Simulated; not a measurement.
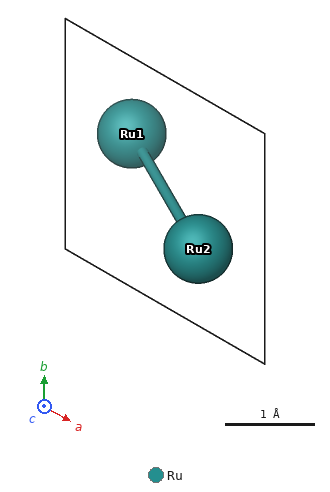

**Figure 1.** The input geometry (ball-and-stick view of the cell of the calculation, along the c axis; atoms are numbered from 1 in the order of the input). Near neighbours in the crystal (not all of them lie inside the picture): Ru has 12 Ru at 2.41 to 2.59 Å.

## Single-point calculation, with input and output: Ru

- system: Ru (P6₃/mmc, 2 atoms in the cell)
- method: DFT PBE, scalar-relativistic, plane waves, PAW, PAW set soft_1, no spin polarisation

The structure derives from an entry of the Crystallography Open Database. Figures and captions count atoms from 1; the log counts them from 0 in places.

Input:
```yaml
crystal:
  lattice:
    - [2.5929, 0.0, 0.0]
    - [-1.29645, 2.2455172695, 0.0]
    - [0.0, 0.0, 3.7811]
  atoms:
    - { symbol: Ru, position: [0.3333333333, 0.6666666667, 0.25] }
    - { symbol: Ru, position: [0.6666666667, 0.3333333333, 0.75] }
basis:
  ecutwfc: 420
kpoints:
  mp_grid: { grid: [18, 18, 10] }
hamiltonian:
  xc: pbe
  pseudopotentials: { kind: paw, paw: { folder: soft_1 } }
scf:
  occupations: { method: gaussian, width: 0.15 }
output:
  forces: true
  stress: true
  eigenvalues: true
  write_density: true
  write_potential: true
  elf: true
  volumetric_format: npy
```

Run on 1 thread of Arm Neoverse N1, 98 GiB of memory available, shared host.

Command:
```bash
dft run input.yaml --threads 1 --pin off --max-ram 2048MiB --backend cpu --events-out ev --progress --plain --runs-dir out
```

Log:
```
Engine: dft, aarch64-unknown-linux-gnu
Pseudopotentials: kind: paw
Pseudopotential: Ru, paw, valence charge 16, recommended cutoff 420 eV (normal), [file]
Functional definition: PBE
  parameter kappa = 0.804
  parameter beta = 0.06672455060314922
  exchange = pbe_x(kappa = kappa, mu = beta*pi^2/3)
  correlation = pbe_c(beta = beta)
Crystal: 2 atoms, lattice volume = 22.015 Å³
Basis set: ecut = 420 eV, 439 PW (Γ), exchange–correlation on 36×36×54 points (8 copies of the dense FFT grid, shifted against one another)
Bands: 20, of which v1, the nominal top of the filled ones, is band 16 counted from 1 (15 counted from 0)
Symmetry: 24 space group operations
Space group: P63/mmc (ITA 194), of the structure as read, at distance tolerance 2.8e-5 Å
k-points: 222 of 3240
Non-local potential: Ru, projectors of the file, l = 0: 3, l = 1: 2, l = 2: 2, l = 3: 1
PAW form: soft (Blöchl's): semilocal exchange-correlation on the pseudo side does not see the compensation charge
PAW one-centre angular grid: Ru, 590 points (default); XC on 64 Gauss nodes
Initial density: superposition of atomic densities (chi_scale 0.1, normalization cell)
Initial wavefunctions: pseudopotential atomic-orbital guess
Functional: x = pbe(κ = 0.804, μ = 0.2195149727645171), c = pbe(β = 0.06672455060314922)
SCF iter   1: F=—  HF=-11756.334940 eV  |F-HF|=—  |Δ(HF+E_count)|=         —  Δρ=1.16e-1  dr2=2.40e0  ethr=3.10e-3  ⟨swp⟩=5.0  Hψ=18296  notcnv=0
preconditioner: auto → none  [metal: Δε(μ)=0.027 eV  Ē_g=7.956 eV  σ=0.150 eV  W_gap=0.10  n_scr=8 (ndim 8)  ℏωp=31.7 eV  f_vac=0.000  D(μ)=1.39/eV (n_scr^D=22)  sad-step TF]
SCF iter   2: F=—  HF=-11755.746297 eV  |F-HF|=—  |Δ(HF+E_count)|=   5.89e-1  Δρ=6.44e-2  dr2=7.21e-1  ethr=3.10e-3  ⟨swp⟩=2.8  Hψ=8886  notcnv=0  defer=45
SCF iter   3: F=—  HF=-11755.509366 eV  |F-HF|=—  |Δ(HF+E_count)|=   2.37e-1  Δρ=4.00e-3  dr2=1.69e-3  ethr=2.25e-3  ⟨swp⟩=2.0  Hψ=6979  notcnv=0  defer=45
SCF iter   4: F=—  HF=-11755.510444 eV  |F-HF|=—  |Δ(HF+E_count)|=   1.08e-3  Δρ=4.77e-4  dr2=3.65e-5  ethr=5.30e-6  ⟨swp⟩=2.2  Hψ=8561  notcnv=0  defer=44
SCF iter   5: F=—  HF=-11755.510446 eV  |F-HF|=—  |Δ(HF+E_count)|=   2.43e-6  Δρ=4.47e-5  dr2=2.17e-7  ethr=1.14e-7  ⟨swp⟩=2.2  Hψ=6870  notcnv=0  defer=44
SCF iter   6: F=-11755.510447 eV  HF=-11755.510447 eV  |F-HF|=4.39e-9  |Δ(HF+E_count)|=   1.85e-8  Δρ=7.40e-6  dr2=6.19e-9  ethr=3.13e-10  ⟨swp⟩=10.1  Hψ=30615  notcnv=0
SCF 1 converged in 6 iterations: F = -11755.510447 eV  dr2 = 6.19e-9
  greatest PAW one-centre occupation: 1.000 electrons in one spin orbital (limit 2), on the Ru atom at site 1 (counted from 0), in its partial waves of l = 0
```

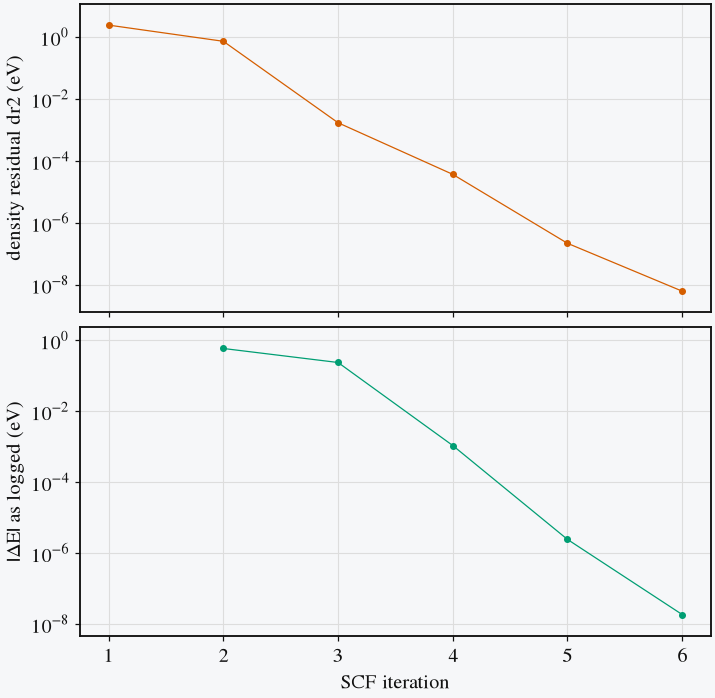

**Figure 2.** Convergence of the self-consistent field: density residual dr2 and size of the energy change against the SCF iteration. The residual falls at every step.

```
SCF converged after 6 iterations
Free energy (F): -11755.510447 eV
Harris-Foulkes:  -11755.510447 eV  (|F-HF|=4.39e-9)
Internal energy: -11755.495499 eV  (E = F + TS)
E sigma→0 (E₀):  -11755.502973 eV
Entropy (-TS):   -0.014948 eV (-7.474 meV/atom)
Fermi energy:    30.024217 eV
--- Per-component energies (eV) ---
  E_band       = 77.265977
  E_kinetic    = 945.627983
  E_local      = -2115.592871  (includes V_loc(G=0)·N_el)
  E_nonlocal   = 829.281619
  E_hartree    = 717.372582
  E_xc         = -347.655709
  E_vxc        = -440.343426  (∫ρ·V_xc dr)
  E_paw        = -7006.126520  (= ΣΔE_a)
  E_vpaw       = -576.453090  (= ΣTr[D̂ρ^β])
  E_aug_tail   = 0.001259  (compensation charges beyond the density's cutoff)
  E_ewald      = -4778.403842
  E_smearing   = -0.014948  (= −TS)
  E_closure    = -0.000000  (closes the sum)
  Σ components = -11755.510447   (vs F -11755.510447, Δ=0.00e0)
--- Forces (eV/Å), atoms counted from 1 ---
  atom   1  Ru    -0.00000000     0.00000000    -0.00000000
  atom   2  Ru     0.00000000    -0.00000000     0.00000000
  max |Σ_I F_I| component: 6.94e-18 eV/Å
--- Stress (GPa, compression-positive) ---
       99.853104       0.000000      -0.000000
        0.000000      99.853104       0.000000
       -0.000000       0.000000     175.040722
  P = ⅓ Tr σ = 124.9156 GPa (1249.156 kbar)
--- Band table (eV; the first three rows and the last of 222) ---
  k-point 0: bands = ["-43.7703", "-43.1441", "-14.9062", "-13.0993", "-13.0993", "-12.6287", "-12.6287", "-12.3639", "20.8368", "21.6549", "26.2230", "26.2230", "27.2326", "27.2326", "27.4643", "27.4643", "27.6766", "31.5087", "31.5087", "32.9288"]
  k-point 1: bands = ["-43.7557", "-43.1602", "-14.8482", "-13.0880", "-13.0880", "-12.6404", "-12.6404", "-12.4314", "20.9927", "21.7380", "25.9966", "25.9966", "27.3072", "27.3072", "27.5731", "27.6162", "27.6162", "31.5951", "31.5951", "32.4462"]
  k-point 2: bands = ["-43.7130", "-43.2065", "-14.6789", "-13.0552", "-13.0552", "-12.6744", "-12.6744", "-12.6253", "21.4332", "21.9751", "25.6968", "25.6968", "26.9205", "26.9205", "27.2968", "28.3734", "28.3734", "31.2490", "31.7457", "31.7457"]
  k-point 221: bands = ["-43.2510", "-43.2510", "-14.4261", "-14.4261", "-13.6792", "-13.6792", "-12.7112", "-12.7112", "23.8005", "23.8005", "24.4917", "24.4917", "26.5542", "26.5542", "28.3716", "28.3716", "31.2358", "31.2358", "40.2462", "40.2462"]
```

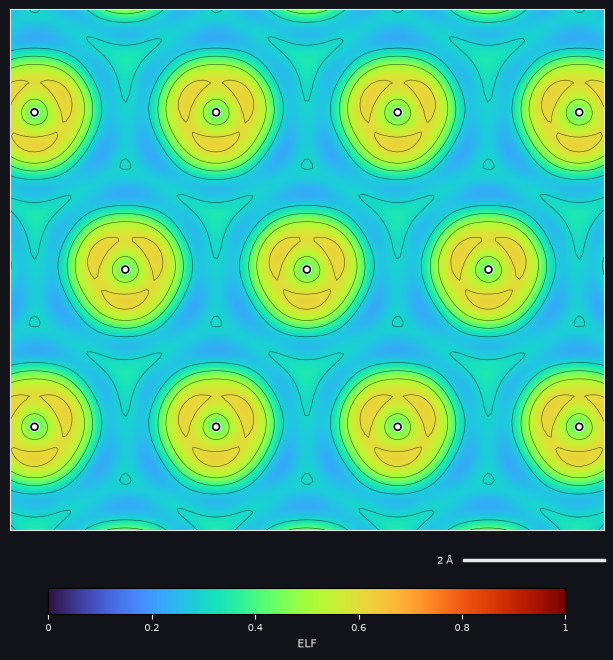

**Figure 3.** ELF on the (001) plane of the conventional cell. Circles mark the nuclei in the plane (Ru). The section cuts through Ru sites. Ru–Ru (2.59 Å): the ELF is about 0.30 at the midpoint (no shared electron pair). The strong features right at Ru lie inside the PAW spheres (semicore, d or f shells) and say nothing about bonding. Core electrons are frozen (PAW), so the fields are smoothed inside the atomic spheres.

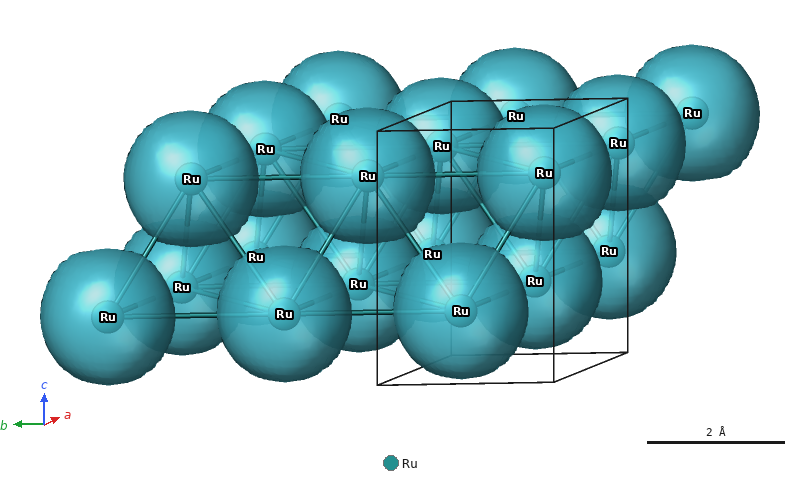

**Figure 4.** Isosurface of the valence charge density (pseudo) at 0.8 e/Å³ (cyan), seen at an oblique angle. Sticks mark near contacts. The outline is the cell set on symmetry axes. At this value the density breaks into separate islands; it holds about 80 % of the electrons treated as valence (semicore included). It is pinched off along the Ru–Ru (2.41 Å) and Ru–Ru (2.59 Å) contacts. On the grid the lowest density along these lines, outside the cores, is 0.66 e/Å³ (Ru–Ru, 2.41 Å) and 0.48 e/Å³ (Ru–Ru, 2.59 Å).

Summary:

```csv
quantity,value
outcome,converged
space group (tolerance 0.01 Å),P6₃/mmc (194)
electrons treated,32
free energy,−11755.5104 eV
Fermi energy,30.024 eV
gap on the k-point mesh,none (metallic)
pressure,124.92 GPa
largest force (length of the vector),under 0.001 eV/Å
wall time,11 s
peak memory,0.34 GiB
```
